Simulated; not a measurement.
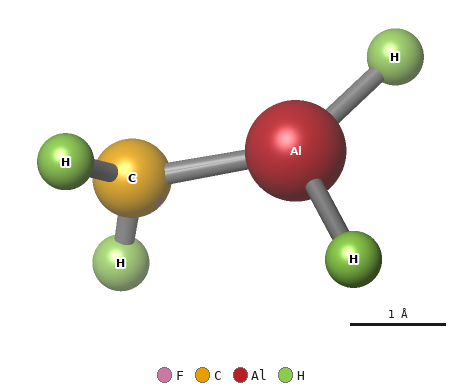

*The structure as given in the input (ball-and-stick view, seen at a tilt). Sticks mark near contacts.*

Bond lengths as drawn: Al–C 1.85 Å, Al–F 1.81 Å, Al–H 1.55 to 1.64 Å, C–F 0.05 Å, C–H 1.03 to 1.23 Å and F–H 1.02 Å.

# Run report: CH4AlF, single-point calculation

- system: CH4AlF
- method: RKS wB97/aug-cc-pVDZ

Some settings of this run were made unusual or wrong on purpose. The geometry was changed on purpose from one at this level: PBE0-D4/def2-TZVP.

Input file
```yaml
crystal:
  periodic: [false, false, false]
  atoms:
    - {symbol: F, position_ang: [-0.523680, -0.449256, -0.407205]}
    - {symbol: C, position_ang: [-0.573680, -0.449256, -0.407205]}
    - {symbol: Al, position_ang: [0.679782, 0.464950, 0.591787]}
    - {symbol: H, position_ang: [-0.286537, -0.612600, -1.384918]}
    - {symbol: H, position_ang: [-0.837644, -1.441556, 0.278275]}
    - {symbol: H, position_ang: [0.631825, 1.934092, 1.068406]}
    - {symbol: H, position_ang: [2.160351, -0.240200, 0.707751]}
basis:
  gaussian: {orbitals: aug-cc-pVDZ}
hamiltonian: {xc: {name: wB97}}
scf: {lower_state_search: off}
```

Hardware: 2 threads of Arm Neoverse V1, 23 GiB of memory available, shared host.

Launch command:
```bash
dft run in.yaml --threads 2 --pin off --events-out ev --progress --plain --max-ram 4352MiB
```

Log
```
Functional definition: wB97
  name "wB97"
  cite "Chai & Head-Gordon, J. Chem. Phys. 128, 084106 (2008) doi:10.1063/1.2834918"
  cite "Becke, J. Chem. Phys. 107, 8554 (1997) doi:10.1063/1.475007"
  parameter omega = 0.4/bohr
  parameter cx1 = 1.13116
  parameter cx2 = -2.74915
  parameter cx3 = 12.0900
  parameter cx4 = -5.71642
  parameter css1 = -2.55352
  parameter css2 = 11.8926
  parameter css3 = -26.9452
  parameter css4 = 17.0927
  parameter cos1 = 3.99051
  parameter cos2 = -17.0066
  parameter cos3 = 1.07292
  parameter cos4 = 8.88211
  # The coefficients of nought are those of the uniform gas.
  exchange = spin_sum(e_x_unif_sr(omega)*poly(b97_u_x, 1, cx1, cx2, cx3, cx4)) + exact_x_lr(omega)
  correlation = spin_sum(e_c_pw_same_spin*poly(b97_u_same, 1, css1, css2, css3, css4))
      + integral(e_c_pw_opposite_spin*poly(b97_u_opposite, 1, cos1, cos2, cos3, cos4))
these checks for a lower state are left out or cut short: stability, starts, cluster_reference, orbital_swaps, neighbouring_geometries, increment
1004 factors; their error is unknown
526 factors; integrals over basis functions are off by at most 1.4e-5 eV
mean field evaluation 1: about 1192.4398 eV, gradient 1.2e2 eV
mean field evaluation 2: about 1184.3269 eV, gradient 3.2e1 eV
mean field evaluation 4: about 1183.5030 eV, gradient 5.7e-1 eV
mean field evaluation 8: about 1184.7422 eV, gradient 8.6e-2 eV
a density is far from that of the atoms, so the factors are made again for it
1140 factors; integrals over basis functions are off by at most 3.3e-4 eV
527 factors; integrals over basis functions are off by at most 1.3e-5 eV
mean field evaluation 16: about 1184.7422 eV, gradient 4.3e-3 eV
mean field 1184.74217537 eV, 43.5384718976 hartree, gradient 2.1e-6 eV, S^2 0.000000; 0 other end points of the search recorded, 0 dependent functions left out
reference 1184.74221190 eV, 43.5384732403 hartree; 16, 16 occupied and 93, 93 virtual orbitals, 1140 factors
Total energy: 1184.74221190 eV, 43.5384732403 hartree
Checks for a lower state left out: stability, starts, cluster_reference, orbital_swaps, neighbouring_geometries, increment
```

Outcome

```json
{"quantity": "outcome", "value": "converged"}
{"quantity": "total energy", "value": "1184.7422 eV"}
{"quantity": "wall time", "value": "14 s (CPU time 28 s)"}
{"quantity": "peak memory", "value": "0.32 GiB"}
```

A setting was made wrong on purpose: two atoms are placed far too close. The program still converged; that alone doesn't make its numbers results for the intended system.
